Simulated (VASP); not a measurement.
# HoAl2Ge2: structure and properties in VASP, part 3 of 4

Wanted: the relaxed cell of HoAl2Ge2 and its properties. The start is a computed cell from the Materials Project.

VASP 6.6.1, plane waves and PAW; the level of theory is named at each step.

Still holding for the runs below: The k-mesh is coarse for a metal. DFT+U on an f shell has many metastable occupations, and no search among them was made.

So far. Step 2 (Magnetic order: ferromagnetic): The run ends ferromagnetic with a largest moment of 4.01 μB, and the mesh shows no gap.

**7. Full relaxation (r2SCAN + U)**

Level of this step: r2SCAN, DFT+U (Ho f 6 eV), spin-polarised from a ferromagnetic start (one magnetic atom a cell); plane waves and PAW (Ho, Al, Ge_d) (VASP).

The start need not lie at this functional's minimum. ISIF = 3 frees volume, shape and positions, and EDIFFG sets the threshold on forces and stress at which the search stops.

File INCAR:

```
SYSTEM = HoAl2Ge2
PREC = Accurate
ENCUT = 450
EDIFF = 1E-06
NELM = 150
ISMEAR = 1
SIGMA = 0.2
LREAL = .FALSE.
ALGO = Normal
METAGGA = R2SCAN
LASPH = .TRUE.
NBANDS = 39
ISPIN = 2
MAGMOM = 4 0 0 0 0
LDAU = .TRUE.
LDAUTYPE = 2
LDAUL = 3 -1 -1
LDAUU = 6 0 0
LDAUJ = 0 0 0
LDAUPRINT = 1
LMAXMIX = 6
AMIX = 0.2
BMIX = 1E-04
AMIX_MAG = 0.8
BMIX_MAG = 1E-04
LORBIT = 11
LWAVE = .FALSE.
LCHARG = .FALSE.
KPAR = 8
IBRION = 2
NSW = 60
ISIF = 3
EDIFFG = -0.01
```

File POSCAR:

```
HoAl2Ge2
1.0
    4.2262131286      0.0000000000      0.0000000000
   -2.1131065643      3.6600079312      0.0000000000
    0.0000000000      0.0000000000      6.5947951900
Ho Al Ge
1 2 2
Direct
    0.0000000000      0.0000000000      0.5000000000
    0.3333333300      0.6666666700      0.1448989900
    0.6666666700      0.3333333300      0.8551010100
    0.3333333300      0.6666666700      0.7578778200
    0.6666666700      0.3333333300      0.2421221800
```

File KPOINTS:

```
Automatic mesh
0
Gamma
5 5 3
0 0 0
```

The projector-augmented-wave data sets are Ho, Al and Ge_d (PBE family, release 64).

Run with:

```sh
> mpirun -np 8 vasp_std
```

Output:

```text
[... set-up lines as in an earlier step ...]
 entering main loop
       N       E                     dE             d eps       ncg     rms          rms(c)
DAV:   1     0.386359962197E+03    0.38636E+03   -0.21520E+04  2749   0.537E+03
DAV:   2     0.172549133260E+02   -0.36911E+03   -0.34937E+03  2460   0.956E+02
DAV:   3    -0.691455143549E+02   -0.86400E+02   -0.83869E+02  2261   0.204E+02
DAV:   4    -0.786284429721E+02   -0.94829E+01   -0.92892E+01  3210   0.673E+01
DAV:   5    -0.800425123674E+02   -0.14141E+01   -0.13446E+01  3238   0.196E+01    0.531E+01
DAV:   6    -0.817508119491E+02   -0.17083E+01   -0.29454E+01  2711   0.182E+02    0.104E+02
DAV:   7    -0.748417388457E+02    0.69091E+01   -0.75558E+00  2825   0.497E+01    0.642E+01
DAV:   8    -0.777844071522E+02   -0.29427E+01   -0.57504E+00  3425   0.498E+01    0.470E+01
DAV:   9    -0.751937113134E+02    0.25907E+01   -0.28343E+00  3094   0.444E+01    0.234E+01
DAV:  10    -0.783932599612E+02   -0.31995E+01   -0.83744E+00  3274   0.504E+01    0.225E+01
[... 103 further cycles ...]
DAV: 114    -0.804960337199E+02   -0.49891E-03   -0.61711E-05  2648   0.115E+00    0.463E-01
DAV: 115    -0.804968459423E+02   -0.81222E-03   -0.33950E-04  2644   0.276E+00    0.357E-01
DAV: 116    -0.804971106712E+02   -0.26473E-03   -0.18163E-04  3248   0.274E-01    0.410E-01
DAV: 117    -0.804971696319E+02   -0.58961E-04   -0.17077E-05  3034   0.126E-01    0.434E-01
DAV: 118    -0.804972925175E+02   -0.12289E-03   -0.74256E-06  2234   0.402E-01    0.435E-01
DAV: 119    -0.804973002342E+02   -0.77166E-05   -0.60224E-06  2289   0.212E-02    0.443E-01
DAV: 120    -0.804974308015E+02   -0.13057E-03   -0.11480E-05  2532   0.487E-01    0.439E-01
DAV: 121    -0.804966432099E+02    0.78759E-03   -0.22744E-04  2522   0.214E+00    0.443E-01
DAV: 122    -0.804968734288E+02   -0.23022E-03   -0.41524E-05  2525   0.428E-01    0.478E-01
DAV: 123    -0.804968731271E+02    0.30166E-06   -0.87129E-06  2072   0.144E-02
   1 F= -.80496873E+02 E0= -.80496672E+02  d E =-.804969E+02  mag=     4.1181
 curvature:   0.00 expect dE= 0.000E+00 dE for cont linesearch  0.000E+00
 trial: gam= 0.00000 g(F)=  0.710E-03 g(S)=  0.545E-02 ort = 0.000E+00 (trialstep = 0.100E+01)
 search vector abs. value=  0.616E-02
 bond charge predicted
       N       E                     dE             d eps       ncg     rms          rms(c)
DAV:   1    -0.805388818592E+02   -0.42008E-01   -0.59237E-01  3167   0.290E+01    0.119E+01
DAV:   2    -0.805271809957E+02    0.11701E-01   -0.15222E-01  3031   0.487E+00    0.563E+00
DAV:   3    -0.805088748876E+02    0.18306E-01   -0.23368E-02  3267   0.404E+00    0.220E+00
DAV:   4    -0.805051555140E+02    0.37194E-02   -0.76792E-03  3409   0.122E+00    0.218E+00
DAV:   5    -0.805042143473E+02    0.94117E-03   -0.10474E-03  3401   0.593E-01    0.918E-01
DAV:   6    -0.805026577572E+02    0.15566E-02   -0.60800E-04  3656   0.695E-01    0.142E+00
DAV:   7    -0.805007965097E+02    0.18612E-02   -0.97984E-04  3545   0.114E+00    0.461E-01
DAV:   8    -0.805000442451E+02    0.75226E-03   -0.13594E-03  3696   0.113E+00    0.273E-01
DAV:   9    -0.805001167700E+02   -0.72525E-04   -0.43340E-04  3155   0.230E-01    0.268E-01
DAV:  10    -0.805001404519E+02   -0.23682E-04   -0.40485E-05  3712   0.207E-01    0.187E-01
DAV:  11    -0.805002066437E+02   -0.66192E-04   -0.25557E-05  3593   0.291E-01    0.131E-01
DAV:  12    -0.805003525382E+02   -0.14589E-03   -0.68736E-05  3585   0.657E-01    0.669E-02
DAV:  13    -0.805004218377E+02   -0.69299E-04   -0.28167E-05  3592   0.270E-01    0.423E-02
DAV:  14    -0.805004508981E+02   -0.29060E-04   -0.10170E-05  2188   0.116E-01    0.309E-02
DAV:  15    -0.805004913714E+02   -0.40473E-04   -0.32880E-06  2063   0.168E-01    0.238E-02
DAV:  16    -0.805005417253E+02   -0.50354E-04   -0.27023E-06  1884   0.216E-01    0.238E-02
DAV:  17    -0.805006223497E+02   -0.80624E-04   -0.74734E-06  2372   0.368E-01    0.373E-02
DAV:  18    -0.805006000541E+02    0.22296E-04   -0.90023E-06  2569   0.116E-01    0.472E-02
DAV:  19    -0.805005982323E+02    0.18218E-05   -0.35046E-06  1998   0.135E-02    0.515E-02
DAV:  20    -0.805005989113E+02   -0.67902E-06   -0.10380E-06  1640   0.564E-03
   2 F= -.80500599E+02 E0= -.80500511E+02  d E =-.372578E-02  mag=     4.1009
[... from here on, the cycles between the ionic steps are left out ...]
   3 F= -.80500807E+02 E0= -.80500707E+02  d E =-.393369E-02  mag=     4.1019
   4 F= -.80500937E+02 E0= -.80500840E+02  d E =-.406345E-02  mag=     4.1016
   5 F= -.80501244E+02 E0= -.80501182E+02  d E =-.307638E-03  mag=     4.1007
   6 F= -.80501259E+02 E0= -.80501194E+02  d E =-.321935E-03  mag=     4.1008
   7 F= -.80501290E+02 E0= -.80501209E+02  d E =-.353807E-03  mag=     4.1013
   8 F= -.80501305E+02 E0= -.80501228E+02  d E =-.368390E-03  mag=     4.1012
   9 F= -.80501311E+02 E0= -.80501241E+02  d E =-.374787E-03  mag=     4.1010
  10 F= -.80501312E+02 E0= -.80501243E+02  d E =-.375183E-03  mag=     4.1010
  11 F= -.80501315E+02 E0= -.80501245E+02  d E =-.378359E-03  mag=     4.1010
  12 F= -.80501317E+02 E0= -.80501246E+02  d E =-.380164E-03  mag=     4.1010
  13 F= -.80501321E+02 E0= -.80501242E+02  d E =-.453958E-05  mag=     4.1018
  14 F= -.80501362E+02 E0= -.80501288E+02  d E =-.452658E-04  mag=     4.1014
  15 F= -.80501334E+02 E0= -.80501262E+02  d E =-.177425E-04  mag=     4.1012
  16 F= -.80501342E+02 E0= -.80501268E+02  d E =-.252450E-04  mag=     4.1013
  17 F= -.80501346E+02 E0= -.80501271E+02  d E =-.290220E-04  mag=     4.1013
  18 F= -.80501345E+02 E0= -.80501271E+02  d E =-.286136E-04  mag=     4.1014
  19 F= -.80501346E+02 E0= -.80501271E+02  d E =-.290027E-04  mag=     4.1014
  20 F= -.80501346E+02 E0= -.80501271E+02  d E =-.289958E-04  mag=     4.1014
  21 F= -.80501370E+02 E0= -.80501295E+02  d E =-.240763E-04  mag=     4.1017
 ZBRENT: can't locate minimum, use default step
 trial-energy change:   -0.000024  1 .order   -0.000023   -0.000022   -0.000023
 step:   3.3953(harm=  3.3953)  dis= 0.00239  next Energy=   -80.501436 (dE=-0.904E-04)
 bond charge predicted
       N       E                     dE             d eps       ncg     rms          rms(c)
DAV:   1    -0.805014742480E+02   -0.10378E-03   -0.29922E-03  2762   0.824E-01    0.483E-01
DAV:   2    -0.805014503117E+02    0.23936E-04   -0.31087E-04  3226   0.230E-01    0.235E-01
DAV:   3    -0.805014204861E+02    0.29826E-04   -0.52630E-05  3130   0.160E-01    0.887E-02
DAV:   4    -0.805014114421E+02    0.90440E-05   -0.22318E-05  3656   0.631E-02    0.160E-01
DAV:   5    -0.805014139080E+02   -0.24659E-05   -0.41988E-06  2277   0.430E-02    0.520E-02
DAV:   6    -0.805014105295E+02    0.33784E-05   -0.71178E-07  1418   0.270E-02    0.400E-02
DAV:   7    -0.805014055581E+02    0.49715E-05   -0.12142E-05  3437   0.640E-02    0.120E-01
DAV:   8    -0.805014054649E+02    0.93147E-07   -0.20594E-06  1865   0.213E-02
  22 F= -.80501405E+02 E0= -.80501331E+02  d E =-.597270E-04  mag=     4.1028
 curvature:  -2.13 expect dE=-0.750E-04 dE for cont linesearch -0.625E-06
 trial: gam= 1.04493 g(F)=  0.175E-05 g(S)=  0.335E-04 ort = 0.255E-05 (trialstep = 0.464E+00)
 search vector abs. value=  0.647E-04
 reached required accuracy - stopping structural energy minimisation
```

Run time: 23 min. Hardware: 8 MPI ranks of Intel Xeon Platinum 8259CL at 2.50GHz (Skylake/Cascade Lake), shared host; peak memory 2.8 GiB; 3.1 h of CPU time.

From OUTCAR (step 7):

```text
The static configuration has the point symmetry D_3d.

 Found     12 irreducible k-points:

   k-points           NKPTS =     12   k-points in BZ     NKDIM =     12   number of bands    NBANDS=     39

   NELECT =      55.0000    total number of electrons

atom =   1  type =  1  l = 3

 onsite density matrix

spin component  1

  0.9951 -0.0000  0.0000  0.0003 -0.0000  0.0000  0.0000
 -0.0000  0.9953  0.0000  0.0000  0.0003 -0.0000  0.0000
  0.0000  0.0000  0.9941  0.0000  0.0000  0.0003 -0.0000
  0.0003  0.0000  0.0000  0.9951  0.0000  0.0000 -0.0000
 -0.0000  0.0003  0.0000  0.0000  0.9941 -0.0000  0.0000
  0.0000 -0.0000  0.0003  0.0000 -0.0000  0.9953 -0.0000
  0.0000  0.0000 -0.0000 -0.0000  0.0000 -0.0000  0.9941

spin component  2

  0.0045  0.0000  0.0000  0.0010 -0.0000 -0.0000  0.0000
  0.0000  0.1655 -0.0000  0.0000 -0.3643 -0.0000 -0.0000
  0.0000 -0.0000  0.8312 -0.0000 -0.0000 -0.3643 -0.0000
  0.0010  0.0000 -0.0000  0.0024 -0.0000  0.0000  0.0000
 -0.0000 -0.3643 -0.0000 -0.0000  0.8312  0.0000  0.0000
 -0.0000 -0.0000 -0.3643  0.0000  0.0000  0.1655  0.0000
  0.0000 -0.0000 -0.0000  0.0000  0.0000  0.0000  0.9920

 occupancies and eigenvectors

  o =  0.0020  v =  0.0000  0.0000  0.0000  0.0000  0.0000  0.0000  0.0000  0.3709 -0.0000  0.0000 -0.9287 -0.0000  0.0000 -0.0000      0.0000  0.0000  0.0000  0.0000  0.0000  0.0000  0.0000  0.0000  0.0000  0.0000  0.0000  0.0000  0.0000  0.0000
  o =  0.0049  v =  0.0000  0.0000  0.0000  0.0000  0.0000  0.0000  0.0000  0.0000  0.9150 -0.0000  0.0000  0.4034 -0.0000 -0.0000      0.0000  0.0000  0.0000  0.0000  0.0000  0.0000  0.0000  0.0000  0.0000  0.0000  0.0000  0.0000  0.0000  0.0000
  o =  0.0049  v =  0.0000  0.0000  0.0000  0.0000  0.0000  0.0000  0.0000  0.0000 -0.0000 -0.4034  0.0000 -0.0000 -0.9150  0.0000      0.0000  0.0000  0.0000  0.0000  0.0000  0.0000  0.0000  0.0000  0.0000  0.0000  0.0000  0.0000  0.0000  0.0000
  o =  0.0049  v =  0.0000  0.0000  0.0000  0.0000  0.0000  0.0000  0.0000  0.9287 -0.0000  0.0000  0.3709 -0.0000  0.0000 -0.0000      0.0000  0.0000  0.0000  0.0000  0.0000  0.0000  0.0000  0.0000  0.0000  0.0000  0.0000  0.0000  0.0000  0.0000
  o =  0.9918  v =  0.0000  0.0000  0.0000  0.0000  0.0000  0.0000  0.0000 -0.0000  0.4034 -0.0000  0.0000 -0.9150  0.0000  0.0000      0.0000  0.0000  0.0000  0.0000  0.0000  0.0000  0.0000  0.0000  0.0000  0.0000  0.0000  0.0000  0.0000  0.0000
  o =  0.9918  v =  0.0000  0.0000  0.0000  0.0000  0.0000  0.0000  0.0000 -0.0000 -0.0000 -0.9150  0.0000  0.0000  0.4034 -0.0000      0.0000  0.0000  0.0000  0.0000  0.0000  0.0000  0.0000  0.0000  0.0000  0.0000  0.0000  0.0000  0.0000  0.0000
  o =  0.9920  v =  0.0000  0.0000  0.0000  0.0000  0.0000  0.0000  0.0000 -0.0000  0.0000  0.0000 -0.0000 -0.0000 -0.0000 -1.0000      0.0000  0.0000  0.0000  0.0000  0.0000  0.0000  0.0000  0.0000  0.0000  0.0000  0.0000  0.0000  0.0000  0.0000
  o =  0.9941  v = -0.0000 -0.2193  0.0000  0.0000  0.9757 -0.0000 -0.0000  0.0000  0.0000  0.0000  0.0000  0.0000  0.0000  0.0000      0.0000  0.0000  0.0000  0.0000  0.0000  0.0000  0.0000  0.0000  0.0000  0.0000  0.0000  0.0000  0.0000  0.0000
  o =  0.9941  v = -0.0000  0.0000  0.9757  0.0000 -0.0000 -0.2193 -0.0000  0.0000  0.0000  0.0000  0.0000  0.0000  0.0000  0.0000      0.0000  0.0000  0.0000  0.0000  0.0000  0.0000  0.0000  0.0000  0.0000  0.0000  0.0000  0.0000  0.0000  0.0000
  o =  0.9941  v =  0.0000  0.0000 -0.0000  0.0000 -0.0000  0.0000 -1.0000  0.0000  0.0000  0.0000  0.0000  0.0000  0.0000  0.0000      0.0000  0.0000  0.0000  0.0000  0.0000  0.0000  0.0000  0.0000  0.0000  0.0000  0.0000  0.0000  0.0000  0.0000
  o =  0.9948  v =  0.6711  0.0000  0.0000 -0.7414  0.0000  0.0000  0.0000  0.0000  0.0000  0.0000  0.0000  0.0000  0.0000  0.0000      0.0000  0.0000  0.0000  0.0000  0.0000  0.0000  0.0000  0.0000  0.0000  0.0000  0.0000  0.0000  0.0000  0.0000
  o =  0.9954  v = -0.7414  0.0000  0.0000 -0.6711  0.0000  0.0000 -0.0000  0.0000  0.0000  0.0000  0.0000  0.0000  0.0000  0.0000      0.0000  0.0000  0.0000  0.0000  0.0000  0.0000  0.0000  0.0000  0.0000  0.0000  0.0000  0.0000  0.0000  0.0000
  o =  0.9954  v = -0.0000  0.9757 -0.0001 -0.0000  0.2193 -0.0004  0.0000  0.0000  0.0000  0.0000  0.0000  0.0000  0.0000  0.0000      0.0000  0.0000  0.0000  0.0000  0.0000  0.0000  0.0000  0.0000  0.0000  0.0000  0.0000  0.0000  0.0000  0.0000
  o =  0.9954  v = -0.0000 -0.0004 -0.2193 -0.0000 -0.0001 -0.9757 -0.0000  0.0000  0.0000  0.0000  0.0000  0.0000  0.0000  0.0000      0.0000  0.0000  0.0000  0.0000  0.0000  0.0000  0.0000  0.0000  0.0000  0.0000  0.0000  0.0000  0.0000  0.0000

 E-fermi :   6.3803

 spin component 1
 k-point     1 :       0.0000    0.0000    0.0000
  band No.  band energies     occupation
    ...
     25       3.2744      1.00000
     26       3.2745      1.00000
     27       5.2612      1.00000
     28       5.5971      1.00000
     29       5.5972      1.00000
     30       6.6831     -0.02703
     31       6.6890     -0.02567
     32       6.6890     -0.02567
     33       6.8651     -0.00161
     34       7.7812     -0.00000
    ...

 k-point     2 :       0.2000    0.0000    0.0000
  band No.  band energies     occupation
    ...
     26       3.0457      1.00000
     27       3.1116      1.00000
     28       4.4196      1.00000
     29       4.8591      1.00000
     30       5.7780      1.00009
     31       7.3593     -0.00000
     32       7.5465     -0.00000
     33       7.7876     -0.00000
     34       8.4630     -0.00000
     35       8.8607     -0.00000
    ...

 k-point     3 :       0.4000    0.0000    0.0000
  band No.  band energies     occupation
    ...
     26       1.7429      1.00000
     27       2.7023      1.00000
     28       3.2430      1.00000
     29       3.5823      1.00000
     30       4.8696      1.00000
     31       7.8820     -0.00000
     32       8.5010     -0.00000
     33       8.8367     -0.00000
     34       9.0800     -0.00000
     35       9.9664     -0.00000
    ...

 k-point     4 :       0.2000    0.2000    0.0000
  band No.  band energies     occupation
    ...
     25       0.9431      1.00000
     26       1.3389      1.00000
     27       2.0883      1.00000
     28       3.3852      1.00000
     29       3.9712      1.00000
     30       6.6842     -0.02677
     31       7.4658     -0.00000
     32       7.9789     -0.00000
     33       8.5931     -0.00000
     34       9.2283     -0.00000
    ...

  Total        0.0271353      0.0271353     -0.0447149      0.0000000      0.0000000      0.0000000
  in kB        0.4243858      0.4243858     -0.6993232      0.0000000      0.0000000      0.0000000
  external PRESSURE =       0.0498162 kB  Pullay stress =       0.0000000 kB

  energy-cutoff  :      450.00
  volume of cell :      102.44
      direct lattice vectors                 reciprocal lattice vectors
     4.244635275 -0.000000000 -0.000000000     0.235591502  0.136018817 -0.000000000
    -2.122317638  3.675961978  0.000000000     0.000000000  0.272037634 -0.000000000
     0.000000000  0.000000000  6.565580295    -0.000000000 -0.000000000  0.152309462

 POSITION                                       TOTAL-FORCE (eV/Angst)
 -----------------------------------------------------------------------------------
      0.00000      0.00000      3.28279         0.000000      0.000000      0.000000
     -0.00000      2.45064      0.95164        -0.000000      0.000000      0.001557
      2.12232      1.22532      5.61395         0.000000     -0.000000     -0.001557
     -0.00000      2.45064      4.97775         0.000000      0.000000      0.003964
      2.12232      1.22532      1.58783        -0.000000     -0.000000     -0.003964
 -----------------------------------------------------------------------------------
    total drift:                               -0.000000      0.000000     -0.000000

  FREE ENERGIE OF THE ION-ELECTRON SYSTEM (eV)
  ---------------------------------------------------
  free  energy   TOTEN  =       -80.5014054649 eV

  energy  without entropy=      -80.5011815289  energy(sigma->0) =      -80.50133082

 reached required accuracy - stopping structural energy minimisation

 total charge
# of ion       s       p       d       f       tot
--------------------------------------------------
    1        2.060   5.713   0.583   9.949  18.305
    2        0.411   0.366   0.000   0.000   0.777
    3        0.411   0.366   0.000   0.000   0.777
    4        1.103   1.458  10.000   0.000  12.561
    5        1.103   1.458  10.000   0.000  12.561
--------------------------------------------------
tot          5.088   9.361  20.583   9.949  44.981

 magnetization (x)
# of ion       s       p       d       f       tot
--------------------------------------------------
    1        0.004  -0.042   0.077   3.969   4.009
    2       -0.003  -0.003   0.000   0.000  -0.006
    3       -0.003  -0.003   0.000   0.000  -0.006
    4       -0.005  -0.016   0.002   0.000  -0.019
    5       -0.005  -0.016   0.002   0.000  -0.019
--------------------------------------------------
tot         -0.011  -0.080   0.081   3.969   3.959

[... 5 parts as in an earlier step ...]

[... 10 further parts left out ...]
```

CONTCAR:

```
HoAl2Ge2
   1.00000000000000
     4.2446352754010519   -0.0000000000000000   -0.0000000000000000
    -2.1223176377005259    3.6759619783222837    0.0000000000000000
     0.0000000000000000    0.0000000000000000    6.5655802948751436
  Ho              Al              Ge
     1     2     2
Direct
     0.0000000000000000    0.0000000000000000    0.5000000000000000
     0.3333333300000021    0.6666666699999979    0.1449430579877617
     0.6666666699999979    0.3333333300000021    0.8550569420122380
     0.3333333300000021    0.6666666699999979    0.7581578304689223
     0.6666666699999979    0.3333333300000021    0.2418421695310779
```

The cell holds one magnetic atom, so no antiferromagnetic order fits into it. Experiment finds antiferromagnetic order in this phase (below 6.5 K, arxiv:1911.07589), so this ferromagnetic run describes another state. The run keeps the 12 symmetry operations of its start, so it cannot find a distortion of lower symmetry.

Step by step:

```tsv
step	energy less that of the first step (eV)	largest force (eV/Å)	pressure (GPa)	volume (Å³)
1	0.0000	0.0640	0.33	102.01
2	-0.0037	0.0188	-0.18	102.62
3	-0.0039	0.0152	-0.07	102.59
4	-0.0041	0.0167	-0.15	102.61
5	-0.0044	0.0280	0.03	102.39
6	-0.0044	0.0275	0.15	102.40
7	-0.0044	0.0221	-0.04	102.50
8	-0.0044	0.0230	-0.13	102.47
9	-0.0044	0.0255	-0.03	102.43
10	-0.0044	0.0264	0.07	102.42
11	-0.0044	0.0262	0.07	102.42
12	-0.0044	0.0261	0.07	102.43
13	-0.0044	0.0096	-0.11	102.56
14	-0.0045	0.0179	-0.32	102.49
15	-0.0045	0.0230	0.00	102.45
16	-0.0045	0.0206	0.08	102.47
17	-0.0045	0.0193	0.08	102.48
18	-0.0045	0.0187	0.01	102.49
19	-0.0045	0.0183	0.02	102.49
20	-0.0045	0.0180	0.00	102.49
21	-0.0045	0.0138	-0.06	102.48
22	-0.0045	0.0040	0.01	102.44
```

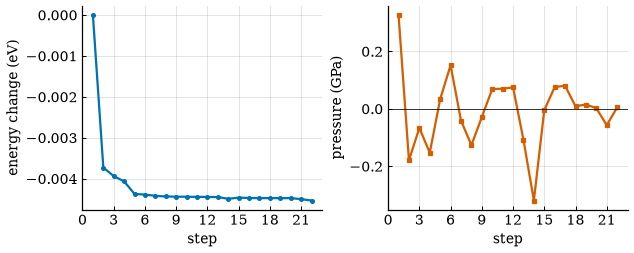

Energy and pressure along the relaxation.

```tsv
conventional cell, symmetrised	before	after	change
a (Å)	4.226	4.245	+0.4 %
b (Å)	4.226	4.245	+0.4 %
c (Å)	6.595	6.566	-0.4 %
volume (Å³/atom)	20.40	20.49	+0.4 %
```

Final coordinates:

```cif
data_structure
_symmetry_space_group_name_H-M 'P 1'
_symmetry_Int_Tables_number 1
_cell_length_a 4.2446
_cell_length_b 4.2446
_cell_length_c 6.5656
_cell_angle_alpha 90.000
_cell_angle_beta 90.000
_cell_angle_gamma 120.000
_cell_volume 102.44
loop_
_atom_site_label
_atom_site_type_symbol
_atom_site_fract_x
_atom_site_fract_y
_atom_site_fract_z
_atom_site_occupancy
Ho1 Ho 0.00000 0.00000 0.50000 1
Al2 Al 0.33333 0.66667 0.14494 1
Al3 Al 0.66667 0.33333 0.85506 1
Ge4 Ge 0.33333 0.66667 0.75816 1
Ge5 Ge 0.66667 0.33333 0.24184 1
```

Numbers from this step:

| Item | Value |
| --- | --- |
| irreducible k points | 12 |
| free energy (TOTEN) | -80.5014 eV |
| energy at zero smearing | -80.5013 eV |
| Fermi energy | 6.380 eV |
| pressure | 0.004982 GPa |
| moment of the cell, from the last line of the log | 4.103 μB |
| SCF cycles over all ionic steps | 289 |

It ends with a largest force of 0.004 eV/Å and a pressure of 0.00 GPa.

(Continued in part 4 of 4.)

[Lines on the potential files, build, host, timing and source positions are cut from VASP's logs without a mark.]

[Logs are printed without paths, hosts, clocks, repeated set-up lines and the standing remarks that a program may print on its own settings, such as how far it seeks lower states.]

[Hosts, paths, dates, database ids (printed as entryN), source tags and the programs' standing remarks are cut or masked in the printed files.]

[A measured line is paired with the nearest computed mode of its activity, which favours agreement.]

[In band tables of VASP the shares of atoms and orbitals are scaled to a sum of 1 inside the atoms' spheres.]
